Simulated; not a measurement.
# Which axis? Three views of PbO₂

PbO₂ (space group I4₁/acd, No. 142); a = 5.378 Å and c = 10.646 Å. Cell and atoms were relaxed with PBEsol.

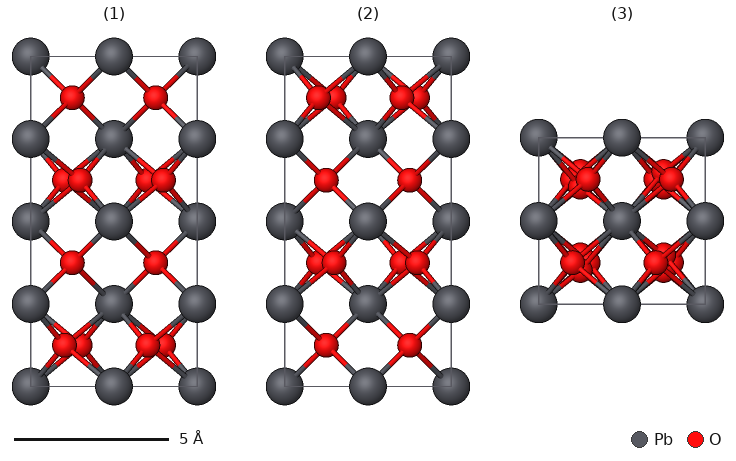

## Read from the plot

1. Which panel looks down c?

## Answers

1. Panel (3). Down c the outline of a tetragonal cell is a square, 5.38 Å on a side. The other two show rectangles of 5.38 by 10.65 Å.

Atoms that lie behind one another merge in such a view: the 38 balls drawn show at 27 places down a, 27 places down b and 25 places down c.

Cost of the run (cell relaxation, PBEsol, PbO2, 12 atoms, k-mesh 8×8×8, cutoff 420 eV): 1.9 min of wall time on 4 threads of Arm Neoverse V1, shared host.
